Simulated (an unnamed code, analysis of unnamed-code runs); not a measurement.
# V_Cl (+1) in a 108-atom cell of SrClF (P4/nmm)

Wanted: the geometry of V_Cl at charge +1 in SrClF (P4/nmm), and the states that it brings. We take a cell of 108 host atoms with 1 Cl taken out.

Calculated with the unnamed code; plane-wave PAW DFT, LDA; relaxation and single points of a defect supercell at fixed charge in a uniform background.

### 1. Starting point

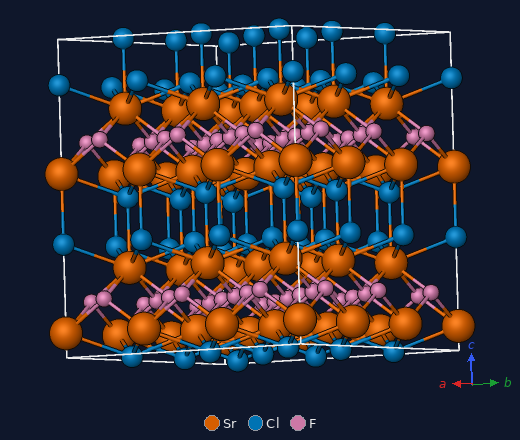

The cell as given, from a free direction (strontium orange, chlorine blue, fluorine pink). Some periodic images of atoms are drawn too.

The cell holds 107 atoms: 36 Sr, 35 Cl and 36 F. Its edges and angles: a = 12.054 Å, b = 12.054 Å, c = 13.596 Å, α = 90.0°, β = 90.0°, γ = 90.0°. It derives from SrClF (space group P4/nmm). Nearest the centre at fractional (0.500, 0.333, 0.322): Sr50 at 3.00 Å, Sr72 at 3.03 Å, Sr37 at 3.03 Å, Sr84 at 3.03 Å, Sr49 at 3.03 Å, F58 at 3.15 Å, F95 at 3.15 Å, F47 at 3.15 Å. The cell carries charge +1.

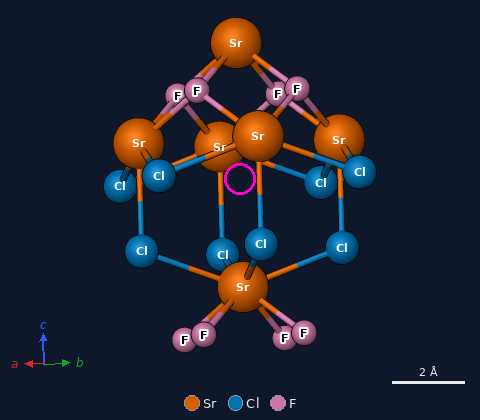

The atoms within 5 Å of the centre. A ring marks the centre wherever it is empty.

The host's dielectric constants go in as inputs: (3.08, 3.08, 3.02) for the electrons alone, (7.75, 7.75, 7.61) with the ions, computed on the host (DFPT, PBEsol, on the LDA cell), and a cell off the functional's own equilibrium shifts the ionic part.

The cell's shortest repeat is 12.1 Å.

### 2. Relaxing the atoms, LDA

Each atom starts 0.08 Å or so off its site in a random direction: a symmetric start keeps its symmetry, and would miss off-centre moves and Jahn–Teller distortions. Forces are taken at the zone centre alone. The cell holds 1 electron fewer than the neutral one, with a uniform background that keeps it neutral on the whole.

File qp1.relax_smeared/input.yaml:

```yaml
crystal:
  lattice:
    - [4.01812889, 0.0, 0.0]
    - [0.0, 4.01812889, 0.0]
    - [0.0, 0.0, 6.79821378]
  atoms:
    - { symbol: Sr, position: [0.0, 0.5, 0.79805875] }
    - { symbol: Sr, position: [0.5, 0.0, 0.20194125] }
    - { symbol: Cl, position: [0.5, 0.0, 0.64389526] }
    - { symbol: Cl, position: [0.0, 0.5, 0.35610474] }
    - { symbol: F, position: [0.5, 0.5, 0.0] }
    - { symbol: F, position: [0.0, 0.0, 0.0] }
  supercell: [3, 3, 2]
  defects: [{ vacancy: 50 }]
total_charge: 1
basis:
  ecutwfc: 420
  xc_grid: 2
hamiltonian:
  xc: lda
kpoints:
  mp_grid: { grid: [1, 1, 1] }
scf:
  occupations: { method: fermi_dirac, width: 0.01 }
  max_iter: 60
output:
  forces: true
  charged_corrections: { epsilon: [3.08, 3.08, 3.02], static_epsilon: [7.75, 7.75, 7.61] }
relax:
  f_tol: 0.01
  max_steps: 80
  random_displacement: { amplitude: 0.08, seed: 7 }
checkpoint:
  write: "../qp1.relax_smeared.run"
  compress: false
  write_wavefunctions: true
  write_every: 100000
```

Started as:

```sh
$ dft run input.yaml --threads 4 --pin off --max-ram 15073MiB --backend cpu --events-out ev --progress --plain --runs-dir out
```

Numbers of over 12 decimals in the logs are rounded to 6 here.

The log of the run:

```text
[... repeated set-up lines and file paths are left out, and long positions are rounded to six places ...]
Engine: dft, aarch64-unknown-linux-gnu
Pseudopotentials: kind: paw
Pseudopotential: Sr, paw, valence charge 10, recommended cutoff 420 eV (normal), Sr.paw
Pseudopotential: Cl, paw, valence charge 7, recommended cutoff 420 eV (normal), Cl.paw
Pseudopotential: F, paw, valence charge 7, recommended cutoff 420 eV (normal), F.paw
Functional definition: SPW92
  exchange = slater_x
  correlation = pw_c
Crystal: 107 atoms, lattice volume = 1975.673 Å³
Basis set: ecut = 420 eV, 38661 PW (Γ), exchange–correlation on 162×162×192 points (8 copies of the dense FFT grid, shifted against one another)
Bands: 535, of which v1, the nominal top of the filled ones, is band 428 counted from 1 (427 counted from 0)
Symmetry: 1 space group operations
k-points: 1
Non-local potential: Sr, projectors of the file, l = 0: 3, l = 1: 2, l = 2: 2
Non-local potential: Cl, projectors of the file, l = 0: 2, l = 1: 2, l = 2: 2
Non-local potential: F, projectors of the file, l = 0: 2, l = 1: 2, l = 2: 1
PAW form: soft (Blöchl's): semilocal exchange-correlation on the pseudo side does not see the compensation charge
PAW frozen core: Sr, regenerated for the run's functional, and the local potential with it (the file was generated under x = pbe(κ = 0.804, μ = 0.219515), c = pbe(β = 0.066725))
PAW frozen core: Cl, regenerated for the run's functional, and the local potential with it (the file was generated under x = pbe(κ = 0.804, μ = 0.219515), c = pbe(β = 0.066725))
PAW frozen core: F, regenerated for the run's functional, and the local potential with it (the file was generated under x = pbe(κ = 0.804, μ = 0.219515), c = pbe(β = 0.066725))
PAW one-centre angular grid: Sr, 110 points (default); XC on 64 Gauss nodes
PAW one-centre angular grid: Cl, 110 points (default); XC on 64 Gauss nodes
PAW one-centre angular grid: F, 110 points (default); XC on 64 Gauss nodes
Initial density: superposition of atomic densities (neutral atoms scaled as one to the charged cell's electrons: chi_scale 0, normalization atom), corrected by the library's trained network
Initial wavefunctions: pseudopotential atomic-orbital guess
Functional: x = slater, c = lda
SCF iter   1: F=—  HF=-189377.637134 eV  |F-HF|=—  |Δ(HF+E_count)|=         —  Δρ=1.12e-2  dr2=2.18e0  ethr=1.77e-3  ⟨swp⟩=8.0  Hψ=2762  notcnv=0  defer=95
preconditioner: auto → Resta (q_TF=auto, 2.373 Å⁻¹)  ε∞=3.3  [insulator: Δε(μ)=3.548 eV  Ē_g=15.523 eV  σ=0.010 eV  W_gap=1.00  n_scr=454 (ndim 8)  ℏωp=23.4 eV  f_vac=0.010  D(μ)=0.00/eV (n_scr^D=0)  ε∞_Penn≈3.3]
SCF iter   2: F=—  HF=-189377.110004 eV  |F-HF|=—  |Δ(HF+E_count)|=   5.27e-1  Δρ=4.15e-3  dr2=2.90e-1  ethr=2.54e-4  ⟨swp⟩=3.0  Hψ=1022  notcnv=0  defer=99
SCF iter   3: F=—  HF=-189377.050659 eV  |F-HF|=—  |Δ(HF+E_count)|=   5.93e-2  Δρ=1.92e-3  dr2=8.86e-2  ethr=3.39e-5  ⟨swp⟩=3.0  Hψ=664  notcnv=0  defer=99
SCF iter   4: F=—  HF=-189377.034674 eV  |F-HF|=—  |Δ(HF+E_count)|=   1.60e-2  Δρ=4.14e-4  dr2=6.90e-3  ethr=1.04e-5  ⟨swp⟩=4.0  Hψ=810  notcnv=0  defer=99
SCF iter   5: F=—  HF=-189377.036306 eV  |F-HF|=—  |Δ(HF+E_count)|=   1.63e-3  Δρ=1.81e-4  dr2=9.18e-4  ethr=8.06e-7  ⟨swp⟩=3.0  Hψ=831  notcnv=0  defer=99
SCF iter   6: F=—  HF=-189377.040713 eV  |F-HF|=—  |Δ(HF+E_count)|=   4.41e-3  Δρ=2.19e-4  dr2=5.81e-4  ethr=1.07e-7  ⟨swp⟩=3.0  Hψ=933  notcnv=0  defer=99
SCF iter   7: F=—  HF=-189377.040629 eV  |F-HF|=—  |Δ(HF+E_count)|=   8.40e-5  Δρ=3.10e-5  dr2=1.77e-5  ethr=6.79e-8  ⟨swp⟩=2.0  Hψ=829  notcnv=0  defer=99
SCF iter   8: F=-189377.040641 eV  HF=-189377.040641 eV  |F-HF|=3.79e-7  |Δ(HF+E_count)|=   1.16e-5  Δρ=6.08e-6  dr2=8.86e-7  ethr=2.92e-10  ⟨swp⟩=3.0  Hψ=2127  notcnv=0
SCF 1 converged in 8 iterations: F = -189377.040641 eV  dr2 = 8.86e-7
  greatest PAW one-centre occupation: 0.987 electrons in one spin orbital (limit 2), on the Sr atom at site 89 (counted from 0), in its partial waves of l = 0
relax step   1: F+E_penalty+E_count = -189377.04064139 eV  Δ(F+E_penalty+E_count) = +0.000e0 eV  max|allowed force component| = 1.494e0 eV/Å  Δτ_max = 0.0000 Å  (8 SCF iters, dr2 threshold 2.50e-6 eV, accepted)
[... the SCF cycles and remarks between the steps are left out from here to the last step ...]
relax step   2: F+E_penalty+E_count = -189379.26092172 eV  Δ(F+E_penalty+E_count) = -2.220e0 eV  max|allowed force component| = 6.846e-1 eV/Å  Δτ_max = 0.1948 Å  (7 SCF iters, dr2 threshold 1.00e-4 eV, accepted)
relax step   3: F+E_penalty+E_count = -189379.66380887 eV  Δ(F+E_penalty+E_count) = -4.029e-1 eV  max|allowed force component| = 7.045e-2 eV/Å  Δτ_max = 0.1216 Å  (6 SCF iters, dr2 threshold 2.93e-5 eV, accepted)
relax step   4: F+E_penalty+E_count = -189379.66974722 eV  Δ(F+E_penalty+E_count) = -5.938e-3 eV  max|allowed force component| = 2.696e-2 eV/Å  Δτ_max = 0.0272 Å  (6 SCF iters, dr2 threshold 3.10e-7 eV, accepted)
SCF iter   1: F=—  HF=-189379.666407 eV  |F-HF|=—  |Δ(HF+E_count)|=         —  Δρ=1.65e-4  dr2=5.89e-4  ethr=4.85e-7  ⟨swp⟩=5.0  Hψ=1653  notcnv=0  defer=102
SCF iter   2: F=—  HF=-189379.666285 eV  |F-HF|=—  |Δ(HF+E_count)|=   1.22e-4  Δρ=7.38e-5  dr2=1.12e-4  ethr=6.88e-8  ⟨swp⟩=2.0  Hψ=884  notcnv=0  defer=102
SCF iter   3: F=—  HF=-189379.666207 eV  |F-HF|=—  |Δ(HF+E_count)|=   7.88e-5  Δρ=1.91e-5  dr2=5.10e-6  ethr=1.31e-8  ⟨swp⟩=2.0  Hψ=817  notcnv=0  defer=102
SCF iter   4: F=—  HF=-189379.670047 eV  |F-HF|=—  |Δ(HF+E_count)|=   3.84e-3  Δρ=1.09e-5  dr2=1.43e-6  ethr=5.95e-10  ⟨swp⟩=2.0  Hψ=823  notcnv=0  defer=102
SCF iter   5: F=-189379.670047 eV  HF=-189379.670047 eV  |F-HF|=8.56e-9  |Δ(HF+E_count)|=   3.26e-7  Δρ=1.57e-6  dr2=4.76e-8  ethr=1.17e-11  ⟨swp⟩=3.0  Hψ=2208  notcnv=0
SCF 5 converged in 5 iterations: F = -189379.670047 eV  dr2 = 4.76e-8
relax step   5: F+E_penalty+E_count = -189379.67004651 eV  Δ(F+E_penalty+E_count) = -2.993e-4 eV  max|allowed force component| = 5.133e-3 eV/Å  Δτ_max = 0.0048 Å  (5 SCF iters, accepted)
NSCF: frozen V_eff on 1 k-points
the band table was solved once a step of the walk had ended and its energy, with any forces and stress, was formed, with the checks that follow a solve (2348 applications of the Hamiltonian). They found nothing against the state; [...]
SCF converged after 5 iterations
Free energy (F): -189379.670047 eV
Harris-Foulkes:  -189379.670047 eV  (|F-HF|=8.56e-9)
Internal energy: -189379.670047 eV  (E = F + TS)
E sigma→0 (E₀):  -189379.670047 eV
Fermi energy:    7.591649 eV
--- Per-component energies (eV) ---
  E_band       = -3998.929614
  E_kinetic    = 21968.266538
  E_local      = -54392.227233  (includes V_loc(G=0)·N_el)
  E_nonlocal   = 11209.207809
  E_hartree    = 17468.303012
  E_xc         = -12759.981296
  E_vxc        = -13800.259630  (∫ρ·V_xc dr)
  E_paw        = -122135.883048  (= ΣΔE_a)
  E_vpaw       = -3920.602361  (= ΣTr[D̂ρ^β])
  E_aug_tail   = 0.076629  (compensation charges beyond the density's cutoff)
  E_ewald      = -50758.765606
  E_core_change = 21.333148  (= ΣΔE_core)
  E_smearing   = -0.000000  (= −TS)
  E_closure    = -0.000000  (closes the sum)
  E_deformation_potential = 15.353605  (in the stress; not in F)
  Σ components = -189379.670047   (vs F -189379.670047, Δ=0.00e0)
--- Forces (eV/Å), atoms counted from 1 ---
  atom   1  Sr    -0.00009787     0.00112099    -0.00154963
  atom   2  Sr     0.00079397     0.00026130     0.00122465
  [... 34 atoms left out ...]
  atom  37  Sr     0.00022690     0.00007693    -0.00107956
  [... 9 atoms left out ...]
  atom  47  F      0.00031318    -0.00014215     0.00064263
  [... 1 atom left out ...]
  atom  49  Sr     0.00059618    -0.00050005    -0.00035872
  atom  50  Sr     0.00018822     0.00007999    -0.00513428
  [... 7 atoms left out ...]
  atom  58  F     -0.00028193     0.00014062     0.00050687
  atom  59  F     -0.00036430     0.00037128     0.00110146
  [... 12 atoms left out ...]
  atom  72  Sr    -0.00034233     0.00040285    -0.00075633
  [... 2 atoms left out ...]
  atom  75  Cl     0.00000729    -0.00015191    -0.00017079
  [... 8 atoms left out ...]
  atom  84  Sr     0.00003178    -0.00004290    -0.00117020
  [... 10 atoms left out ...]
  atom  95  F      0.00056179    -0.00032184     0.00094148
  [... 12 atoms left out ...]
  max |Σ_I F_I| component: 1.68e-4 eV/Å
--- Charged-cell corrections in eV (Makov–Payne, q = +1.000 e, ε = [7.750, 7.750, 7.610]) ---
  F (periodic)     = -189379.670047  (uncorrected; the corrections below are reported, never added to it)
  E_corr1          = +0.210128  (monopole, q²α_M/2ε̄L, of the cell on which ε is isotropic)
  F Makov-Payne    = -189379.459918  (F + E_corr1; no measured alignment; for a localised charge, not one spread in a band: unchecked)
  no potential alignment in this run, which stands beside a crystal: run the host's input off dft write-host-input, and read the two finished runs by dft place-levels (neither reads a slab, a wire or a sheet, whose cell leaves a vacuum)
--- Band table (eV) ---
  k-point 0: bands = ["-26.5401", "-26.5241", "-26.5239", "-26.5125", [... 527 left out ...] "13.9914", "13.9953", "14.0025", "14.0254"]
--- Relaxed structure (5 steps of the walk, 5 accepted, 0 SCFs on fresh bases) ---
  F+E_penalty+E_count = -189379.67004651 eV   max|allowed force component| = 5.133e-3 eV/Å
  atoms:
    - { symbol: Sr, position: [0.000376, 0.166144, 0.399257] }
    - { symbol: Sr, position: [0.167035, -0.000301, 0.101184] }
    [... 34 atoms left out ...]
    - { symbol: Sr, position: [0.327393, 0.160037, 0.401232] }
    [... 9 atoms left out ...]
    - { symbol: F, position: [0.500372, 0.170686, 0.490710] }
    [... 1 atom left out ...]
    - { symbol: Sr, position: [0.327388, 0.506011, 0.401221] }
    - { symbol: Sr, position: [0.500374, 0.333031, 0.088448] }
    [... 7 atoms left out ...]
    - { symbol: F, position: [0.500373, 0.495356, 0.490712] }
    - { symbol: F, position: [0.338058, 0.333020, 0.490691] }
    [... 12 atoms left out ...]
    - { symbol: Sr, position: [0.673355, 0.160033, 0.401226] }
    [... 2 atoms left out ...]
    - { symbol: Cl, position: [0.657788, 0.175622, 0.184136] }
    [... 8 atoms left out ...]
    - { symbol: Sr, position: [0.673350, 0.506004, 0.401232] }
    [... 10 atoms left out ...]
    - { symbol: F, position: [0.662686, 0.333022, 0.490694] }
    [... 12 atoms left out ...]
```

Elapsed: 2.4 min, on 4 threads of Arm Neoverse V1, shared host; peak memory 3 GiB; 9.2 min of CPU time.

Relaxation path:

```csv
step,energy less that of the first step (eV),largest force component (eV/Å)
1,0.0000,1.4941
2,-2.2203,0.6846
3,-2.6232,0.0705
4,-2.6291,0.0270
5,-2.6294,0.0051
```

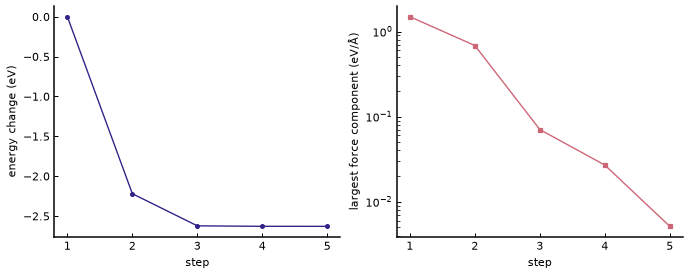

Energy and largest force along the relaxation.

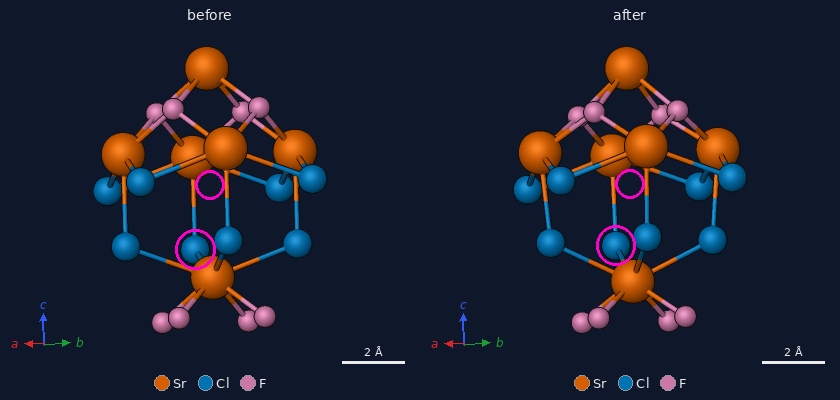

Before and after: the atoms that start within 5 Å of the centre. Cl40, which moves most, is ringed if it is among them. A ring with no atom in it marks the empty centre.

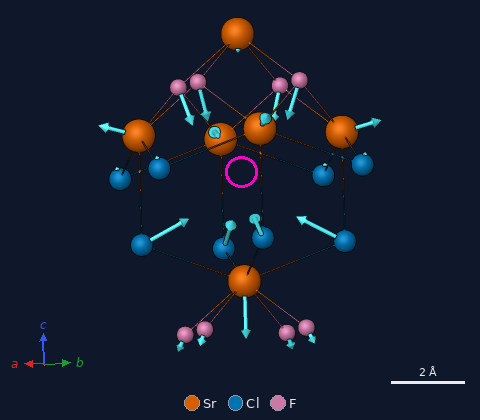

Displacements in the relaxation from the typed sites near the centre, exaggerated, the mean shift taken out; the longest in the cell stands for 0.18 Å. A ring marks the centre wherever it is empty.

The atoms that moved most (Å, from the sites as typed, ahead of the random displacement, the mean shift of all atoms taken out):

```csv
atom,dx,dy,dz,length
Cl40,0.112,0.112,0.083,0.178
Cl87,-0.112,-0.112,0.083,0.178
Cl75,-0.112,0.112,0.083,0.178
Cl51,0.112,-0.111,0.082,0.178
Sr50,0.000,0.000,-0.170,0.170
F59,0.052,0.000,-0.127,0.137
F95,-0.053,0.000,-0.127,0.137
F58,0.000,-0.052,-0.126,0.137
```

The largest force component ends at 0.0051 eV/Å, within the tolerance of 0.01 eV/Å. The energy fell by 2.63 eV, counted from the randomly displaced start.

The atoms nearest to the centre after the run:

```csv
atom,distance (Å)
F59,3.012
F58,3.013
F47,3.018
F95,3.018
Sr49,3.134
Sr37,3.139
Sr84,3.140
Sr72,3.145
Sr50,3.175
```

(Continued in part 2 of 2.)

[Logs are printed without paths, hosts, clocks, repeated set-up lines and the standing remarks that a program may print on its own settings, such as how far it seeks lower states.]

[Hosts, paths, dates, database ids (printed as entryN), source tags and the programs' standing remarks are cut or masked in the printed files.]

[A defect's name tells the site on which it was built; relaxed atoms can leave that site.]

[For some hosts the program warned that the k-mesh of the response run may be too coarse for force constants and the static dielectric constant; such warnings are not shown here.]
